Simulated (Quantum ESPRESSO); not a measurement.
# Density of states of ZrF₄ monolayer

ZrF₄ monolayer, a = 4.154 Å in the plane. A PBEsol calculation by Quantum ESPRESSO (a plane-wave cutoff of 544 eV and 6 × 6 × 1 k-points). The curves are smoothed (Gaussian, σ = 0.19 eV). Zero is the top of the valence band.

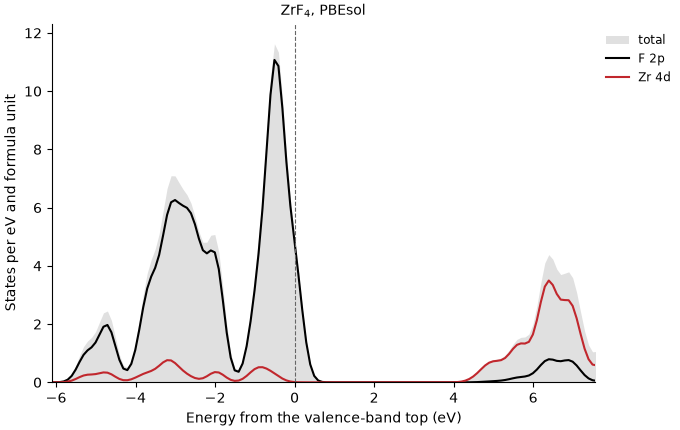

## Questions

1. What are the lowest empty states made of?
2. Which shell gives the states between −5.5 and −1.7 eV, and how many electrons per formula unit do they hold?
3. What are the highest filled states made of?
4. Where in the plot is the highest peak of filled states, and what makes it?

## Answers

1. Mainly Zr 4d (89 %), counted over 1.5 eV from the edge.
2. Mainly F 2p (88 %); 14 electrons.
3. Nearly all F 2p (95 %), counted over the uppermost 1 eV.
4. Near −0.5 eV; almost purely F 2p (96 %).

PBEsol as a rule gives too small a gap.

Measured cost of this study's runs, whether or not they are used above (PBEsol, ZrF4, 5 atoms, k-mesh 6×6×1, cutoff 544.2 eV), all on 4 MPI ranks of Arm Neoverse V1, shared host:

| program | run | wall time |
| --- | --- | --- |
| Quantum ESPRESSO's pw.x | SCF | 26 s |
| Quantum ESPRESSO's projwfc.x | projections | 1 s |

Each time is that of one step. Some steps read the files of earlier runs, which need not all be listed here.

[This study's Quantum ESPRESSO runs used version 7.5.]
